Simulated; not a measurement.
# Phonon dispersion of RbBr

RbBr, cubic, space group Fm3̄m (No. 225), with a = 7.017 Å. The plot shows phonons computed with PBE by density-functional perturbation theory on 4 × 4 × 4 wavevectors, at the computed lattice constants. The density of states is smoothed a little.

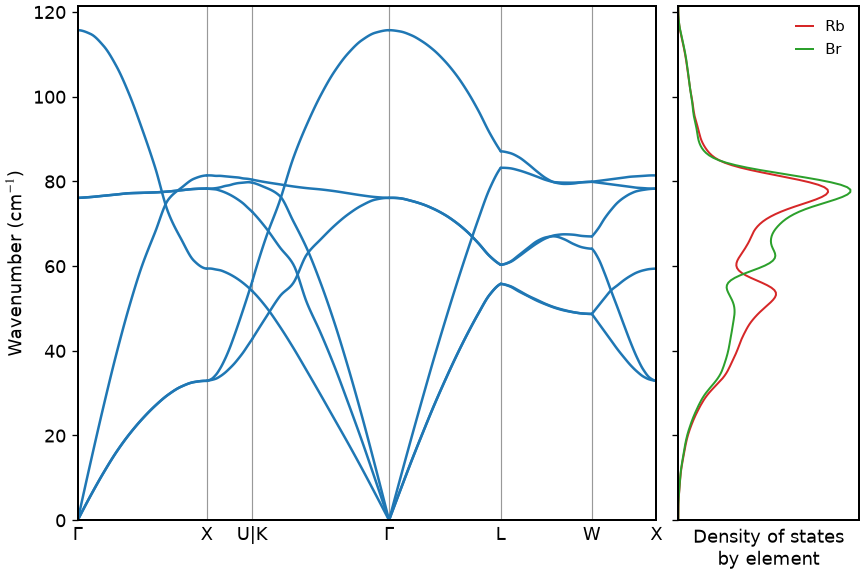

On the lines shown the spectrum ends at 116 cm⁻¹, at Γ. Half of the modes lie below 66.0 cm⁻¹, and the density of states is highest near 77.0 cm⁻¹. The slopes of the acoustic branches next to Γ give speeds of sound towards X of 1.2 km/s for the two transverse waves and 2.9 km/s for the longitudinal one. Along Γ–X, for example, the two lowest branches coincide: they are the transverse acoustic pair, which reaches 32.9 cm⁻¹ at X. With these modes the heat capacity at 300 K is 99 % of the Dulong–Petit value. Close to Γ the long-range electric field of the longitudinal optical vibrations matters: towards X the highest mode starts at 116 cm⁻¹, while without that field no zone-centre mode would lie above 76.1 cm⁻¹.

Cost of the run (DFPT phonons, PBE, RbBr, 2 atoms, k-mesh 8×8×8, cutoff 420 eV, q-mesh 4×4×4): 3.4 min of wall time on 2 threads of Arm Neoverse V1, shared host.
